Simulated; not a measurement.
# GdZn: spin-wave dispersion

GdZn in the cubic space group Pm3̄m; a = 3.584 Å. Magnons computed with PBEsol with a Hubbard term (U − J = 6.0 eV on Gd, a chosen value on which the result depends), from exchange couplings between the atomic moments.

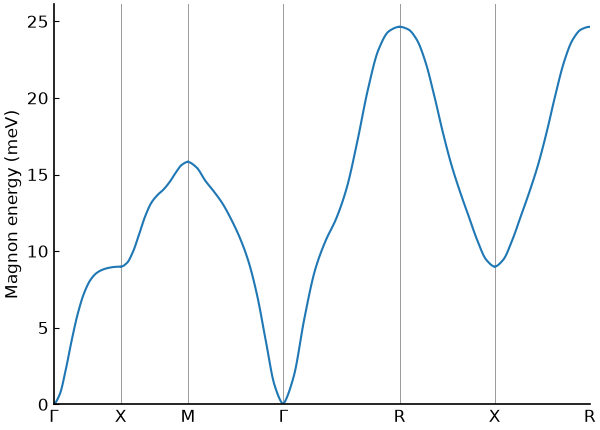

The order computed is ferromagnetic, with moments of 7.27 μB on Gd. Of the magnetic orders that were compared for this material it has the lowest energy; the real crystal may still order differently. The one branch reaches up to 24.6 meV, at R. Spin–orbit coupling, which would open a small gap at Γ, and the damping by electron–hole excitations are left out. In a metal that damping can wash out the upper part of the spectrum.

Measured cost: 5.4 min on 4 threads of Arm Neoverse V1, shared host (SCF, exchange couplings and bands, from a saved state, PBEsol+U, spin-polarised, GdZn, 2 atoms, k-mesh 12×12×12, cutoff 420 eV). The earlier runs whose files it reads are not counted.
